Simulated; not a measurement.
# O_i (4-fold void) (0) in a 36-atom cell of SnO2 (P4_2/mnm), part 2 of 2

Wanted: the geometry of O_i (4-fold void) at charge 0 in SnO2 (P4_2/mnm), and the states that it brings. We take a cell of 36 host atoms with 1 O put in.

Plane-wave PAW DFT, PBEsol; relaxation and single points of a defect supercell.

So far: The starting structure; Relaxing the atoms, PBEsol.

**2. Relaxing the atoms, PBEsol (continued)**

Level of this step: plane-wave PAW DFT, PBEsol; relaxation of all atoms of a defect supercell.

Relaxation path:

```tsv
step	energy less that of the first step (eV)	largest force component (eV/Å)
1	0.0000	5.1357
2	-2.5704	3.7659
3	-3.7680	1.8024
4	-4.2547	0.7862
5	-4.5147	0.4704
6	-4.6557	0.3731
7	-4.7011	0.4268
8	-4.7997	0.5336
9	-4.7788	1.5058
10	-4.9102	0.3934
11	-4.9911	0.5402
12	-5.0818	0.3816
13	-5.0911	0.1403
14	-5.0877	0.1635
15	-5.0943	0.0440
16	-5.0944	0.0094
```

Relaxation steps 9, 14 were tried and not accepted.

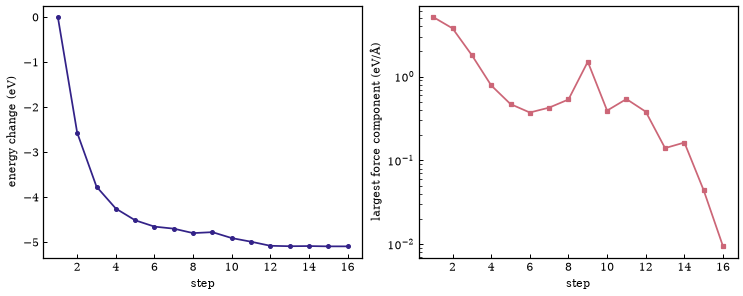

Energy and largest force along the relaxation.

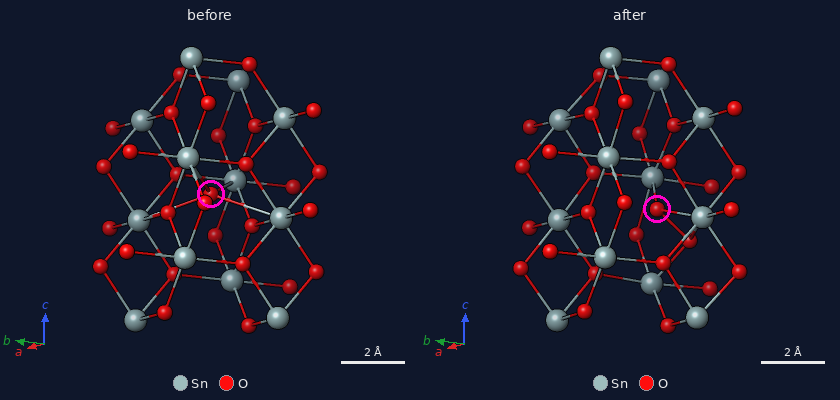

Before and after: the atoms that start within 5 Å of the centre. O37, which moves most, is ringed if it is among them.

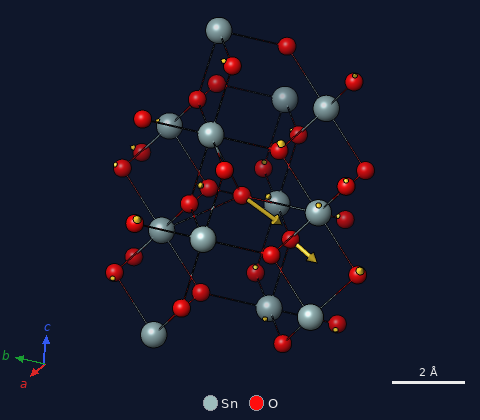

Displacements in the relaxation from the typed sites near the centre, exaggerated, the mean shift taken out; the longest in the cell stands for 1.13 Å.

The atoms that moved most (Å, from the sites as typed, ahead of the random displacement, the mean shift of all atoms taken out):

```tsv
atom	dx	dy	dz	length
O37	0.918	-0.559	-0.336	1.126
O33	0.306	-0.471	-0.427	0.706
O31	-0.208	-0.132	0.058	0.253
O17	-0.190	-0.136	-0.013	0.234
O30	0.007	0.165	0.074	0.181
Sn26	-0.004	0.132	0.115	0.175
O10	-0.089	0.104	0.050	0.145
Sn27	-0.111	-0.049	0.023	0.124
```

The relaxed structure:

```xyz
37
Lattice="4.7684 4.7684 0.0000 -4.7684 4.7684 0.0000 0.0000 0.0000 9.6373" Properties=species:S:1:pos:R:3 pbc="T T T"
Sn   -2.3941    2.4398    1.6243
Sn    2.3406    2.4041    1.6240
Sn   -0.0128    0.0580    0.0218
Sn   -0.0678    4.8566    0.0249
O    -3.8311    3.9227    1.6273
O     0.8922    3.8777    1.5942
O    -0.9323    0.9819    1.6224
O    -0.9760    5.7031    1.6539
O     1.4229    1.5204    0.0352
O     1.3736    6.3352    0.0463
O    -1.4712    3.3302   -0.0065
O     3.3439    3.3210    0.0869
Sn   -2.4368    2.4001    4.8343
Sn    2.4581    2.4526    4.7425
Sn   -0.0059    0.0555    3.2282
Sn    0.0254    4.7640    3.2239
O    -4.0325    3.7114    4.8019
O     0.9306    3.8398    4.8519
O    -0.9623    0.9298    4.8534
O    -0.8319    5.7542    4.7820
O     1.4358    1.5111    3.2150
O     1.4846    6.2250    3.2019
O    -1.4839    3.3428    3.2562
O     3.2779    3.3908    3.1588
Sn   -2.4334    2.3970    8.0529
Sn    2.3824    2.5182    8.1433
Sn   -0.1092   -0.0462    6.4446
Sn   -0.0421    4.7935    6.4433
O    -3.8883    3.8865    8.0353
O     0.9330    4.0121    8.1021
O    -1.1297    0.7946    8.0861
O    -1.0098    5.7472    8.0373
O     1.7684    0.9919    5.9945
O     1.4143    6.2624    6.4436
O    -1.4981    3.3278    6.4435
O     3.2218    3.2752    6.4463
O     0.9199    1.8281    6.8883
```

The largest force component ends at 0.0094 eV/Å, within the tolerance of 0.02 eV/Å. The energy fell by 5.09 eV, counted from the randomly displaced start.

Neighbours of O37 at the end:

```tsv
atom	distance (Å)
O33	1.489
Sn26	2.047
Sn27	2.184
O30	2.499
O31	2.589
Sn14	2.713
O36	2.755
O9	2.846
O18	2.863
O35	2.880
```

Among the atoms that came to bonding distance: O33–O37 1.49 Å (from 1.91).

**3. Levels and charges at this geometry**

This run also reports how far each state near the gap is spread.

The input, q0.point/input.yaml:

```yaml
crystal:
  checkpoint: "../q0.relax.run"
  host: checkpoint
basis:
  ecutwfc: 420
  xc_grid: 2
hamiltonian:
  xc: pbesol
kpoints:
  mp_grid: { grid: [1, 1, 1], shift: [0.25, 0.25, 0.25] }
scf:
  occupations: { method: fixed }
  max_iter: 60
output:
  forces: true
  eigenvalues: true
  charged_corrections:
    epsilon: [4.59, 4.59, 4.9]
    static_epsilon: [13.49, 13.49, 10.42]
    defect_position: [0.25, 0.25, 0.75]
  eigenstates: { localisation: true }
  populations: true
  band_densities: [{ bands: [v1, v1] }, { bands: [c1, c1] }]
  write_density: true
  write_potential: true
  volumetric_format: npy
checkpoint:
  read: "../q0.relax.run"
  write: "../q0.point.run"
  compress: false
  write_wavefunctions: false
  write_every: 100000
```

Launch:

```
dft run input.yaml --threads 2 --pin off --max-ram 3768MiB --backend cpu --events-out ev --progress --plain --runs-dir out
```

Numbers of over 12 decimals in the logs are rounded to 6 here.

Log:

```text
[...]
crystal.checkpoint: the structure is that of <dir>, a `relax` run, at its step 16: its result, under pbesol at a charge of 0 e; 37 atoms read, 0 with a starting moment; crystal.structure_sha256 for this input is
[...]
Crystal: 37 atoms, lattice volume = 438.258 Å³
Basis set: ecut = 420 eV, 8561 PW (Γ), exchange–correlation on 96×96×144 points (8 copies of the dense FFT grid, shifted against one another)
Bands: 196, of which v1, the nominal top of the filled ones, is band 159 counted from 1 (158 counted from 0)
Symmetry: 1 space group operations
[...]
k-points: 1
[...]
Stability of the state it starts from, as read at its close in the unpolarized treatment: not read negative (Ritz values of 1 − χ₀K, real part plus size of imaginary part, from 1.0 to 1.1, by its mixing steps under no symmetry)
[...]
SCF iter   1: F=—  HF=-85414.408977 eV  |F-HF|=—  |Δ(HF+E_count)|=         —  Δρ=2.61e-6  dr2=2.85e-8  ethr=2.84e-11  ⟨swp⟩=3.0  Hψ=484  notcnv=0
[...]
SCF iter   2: F=-85414.408977 eV  HF=-85414.408977 eV  |F-HF|=9.50e-9  |Δ(HF+E_count)|=   1.10e-8  Δρ=1.46e-6  dr2=1.04e-8  ethr=8.97e-12  ⟨swp⟩=8.0  Hψ=1071  notcnv=0
SCF 1 converged in 2 iterations: F = -85414.408977 eV  dr2 = 1.04e-8
[...]
SCF converged after 2 iterations
Free energy (F): -85414.408977 eV
[...]
Internal energy: -85414.408977 eV  (E = F + TS)
E sigma→0 (E₀):  -85414.408977 eV
Fermi energy:    9.285786 eV
[...]
--- Forces (eV/Å), atoms counted from 1 ---
  atom   1  Sn     0.00135164    -0.00186508     0.00324218
  atom   2  Sn     0.00033670     0.00027422     0.00384326
  [... 15 atoms left out ...]
  atom  18  O      0.00134273     0.00283108    -0.00036574
  [... 6 atoms left out ...]
  atom  25  Sn    -0.00190750     0.00260779    -0.00108654
  atom  26  Sn     0.00132012     0.00076817    -0.00051653
  atom  27  Sn     0.00387989    -0.00585249    -0.00333497
  atom  28  Sn     0.00046868    -0.00017282    -0.00420635
  [... 1 atom left out ...]
  atom  30  O      0.00346008     0.00180812     0.00050114
  atom  31  O     -0.00133103     0.00176526     0.00023114
  [... 1 atom left out ...]
  atom  33  O      0.00945320     0.00254626    -0.00446793
  [... 1 atom left out ...]
  atom  35  O      0.00002770     0.00007086     0.00229676
  [... 1 atom left out ...]
  atom  37  O     -0.00377875    -0.00530108     0.00062931
  max |Σ_I F_I| component: 4.65e-5 eV/Å
--- Band table (eV) ---
[...]
--- Löwdin populations: 37 sites ---
  site symbol       q [e]
     0     Sn     12.3004
     1     Sn     12.2853
  [... 15 atoms left out ...]
    17      O      6.7809
  [... 6 atoms left out ...]
    24     Sn     12.3046
    25     Sn     12.2798
    26     Sn     12.2803
    27     Sn     12.3029
  [... 1 atom left out ...]
    29      O      6.7813
    30      O      6.7766
  [... 1 atom left out ...]
    32      O      6.4219
  [... 1 atom left out ...]
    34      O      6.7722
  [... 1 atom left out ...]
    36      O      6.4191
  spilling = 0.005212 (of n_electrons = 318.000000)
--- Band densities, each state counted as filled ---
  window                                       electrons  max residual (eV)  cut levels
  bands: [v1, v1]                               2.000000             1.7e-9           0
  bands: [c1, c1]                               2.000000             3.0e-5           0
```

Elapsed: 6 s, on 2 threads of Arm Neoverse V2, shared host; peak memory 0.7 GiB.

States next to the filling edge at the first k-point, on the run's own zero (eigenstates.tsv). The participation number counts the atoms that a state is spread over, of 37; bands count from 0.

```tsv
spin	band	energy (eV)	occupation	participation	largest share on	share
both	153	8.572	2.00	18.7	O6	0.12
both	154	8.623	2.00	17.2	O31	0.12
both	155	8.745	2.00	16.2	O34	0.12
both	156	8.940	2.00	19.2	O20	0.10
both	157	9.185	2.00	7.1	O37	0.24
both	158	9.286	2.00	4.4	O33	0.35
both	159	11.852	0.00	36.1	Sn27	0.04
both	160	13.296	0.00	36.0	Sn3	0.04
both	161	13.673	0.00	24.6	Sn27	0.09
both	162	13.837	0.00	27.0	Sn25	0.07
both	163	14.027	0.00	4.0	O33	0.35
```

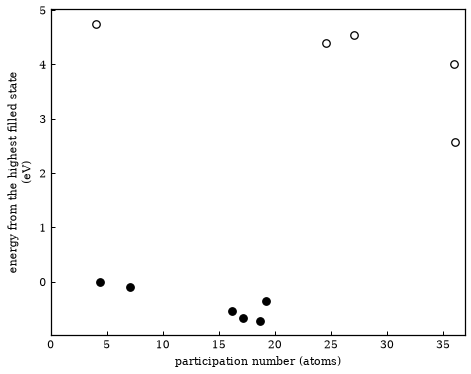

States next to the filling edge at the first k-point: energy against spread. Filled marks are occupied, open marks empty.

Under PBEsol at one point at (¼, ¼, ¼), the highest filled state is spread over 4 of 37 atoms, and the lowest empty one, 2.57 eV above it, is spread over 36 of 37 atoms.

Valence electrons by atom (Löwdin), nearest atoms first, with the excess over far atoms of the same element, which can also hold differences between inequivalent host sites (the log counts sites from 0):

```tsv
atom	distance from the centre (Å)	electrons	excess
O37	1.13	6.419	-0.364
O35	1.94	6.772	-0.011
O30	2.07	6.781	-0.002
O31	2.13	6.777	-0.006
Sn28	2.53	12.303	0.007
Sn26	2.56	12.280	-0.016
Sn27	2.56	12.280	-0.015
O33	2.57	6.422	-0.361
```

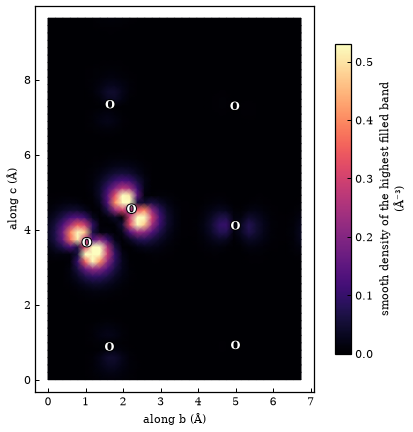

Smooth density of the highest filled band in the bc plane at fractional x = 0.250, through the centre, with atoms of O within 0.45 Å of it.

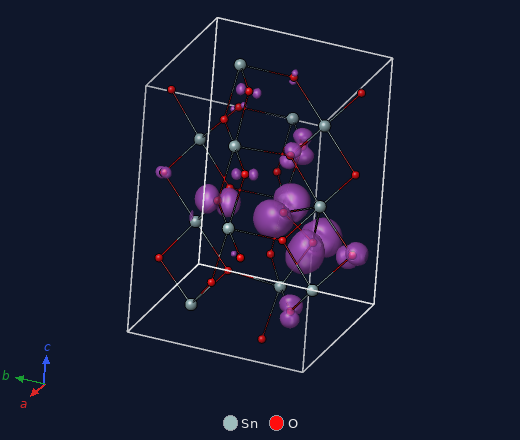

Surface of smooth density of the highest filled band = 0.035 Å⁻³, which holds about 70 % of the integral of its size.

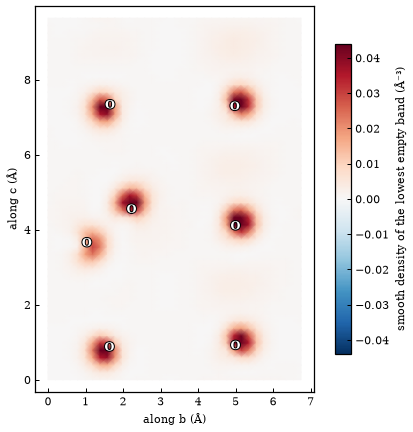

Smooth density of the lowest empty band in the bc plane at fractional x = 0.250, through the centre, with atoms of O within 0.45 Å of it.

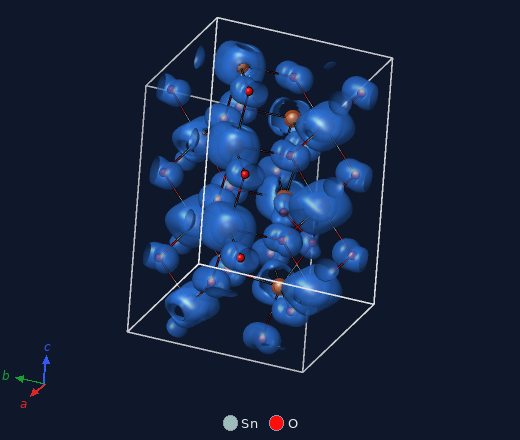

Surfaces of smooth density of the lowest empty band = ±0.011 Å⁻³, which hold about 50 % of the integral of its size. The two colours are the two signs.

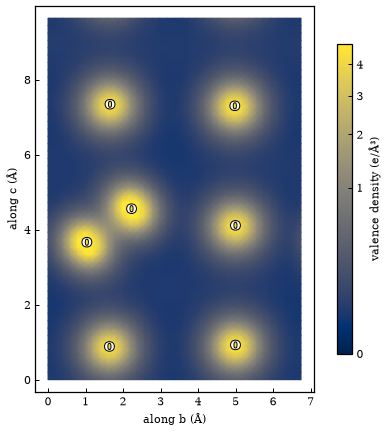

Valence density in the bc plane at fractional x = 0.250, through the centre, with atoms of O within 0.45 Å of it. It is the smooth field of the valence electrons, not physical close to the nuclei. The colour scale is stretched toward low values.

From the caveats of place-levels on the PBEsol run of this state at one point at (¼, ¼, ¼), each cut to its opening words:

- charge 0: its alignment with the host at atomic sites is doubtful: a part of the defect, O at [0.2894, 0.9186, 0.6220], stands 2.57 Å off the defect's place or the [...]
- charge 0: the far atoms show a dipole or second moment of the defect's charge, for which the correction takes or leaves out 0.231 eV: further moments aren't read, and [...]
- charge 0: its displacements don't fall off away from the defect: farther atoms stand 0.038 Å off the host's places

**4. What came out**

```yaml
charge: 0
total_moment: none, the run has no spin polarisation
energy_gained_in_the_first_finished_relaxation_of_this_state_as_set_up: 5.09 eV, from the start as set up
largest_displacement_from_the_places_given_at_the_start: 1.13 Å
neighbours_of_o37: O 1.49, Sn 2.05, Sn 2.18, O 2.50, O 2.59, Sn 2.71, O 2.75 Å
highest_filled_state_at_the_first_k_point: spread over 4 of 37 atoms
lowest_empty_state_at_the_first_k_point: 2.57 eV above it, spread over 36 of 37 atoms
```

**Reading.** At charge 0 the cell relaxes by 5.09 eV from its start (a figure that depends in part on that start) in its first finished relaxation; after the last one (PBEsol) atoms stand up to 1.13 Å from the places given at the start; at the first k-point the highest filled state is spread over 4 of 37 atoms and the lowest empty one lies 2.57 eV above it. place-levels (PBEsol) holds charge 0 at 0 μB (lowest) and 2 μB (1.55 eV over the lowest), and puts (+1/0) at -0.44 eV (with band filling) and (0/−1) at 2.04 eV (with band filling) (no change of the lowest state) above the valence top, with a gap of 0.92 eV. The energy fell by 5.094 eV from the randomly displaced start; against the sites as typed, O37 ends farthest off, by 1.13 Å, once the mean shift is taken out. O37 ends 1.13 Å from where it was put, so the defect's name tells the start alone. Limits: one k-point off the zone centre stands for the whole zone; the images are only 6.7 Å apart; PBEsol makes the gap too small and tends to spread out bound carriers; spin–orbit coupling, which can matter with heavy atoms, is left out.

[Logs are printed without paths, hosts, clocks, repeated set-up lines and the standing remarks that a program may print on its own settings, such as how far it seeks lower states.]

[Hosts, paths, dates, database ids (printed as entryN), source tags and the programs' standing remarks are cut or masked in the printed files.]

[A defect's name tells the site on which it was built; relaxed atoms can leave that site.]

[For some hosts the program warned that the k-mesh of the response run may be too coarse for force constants and the static dielectric constant; such warnings are not shown here.]
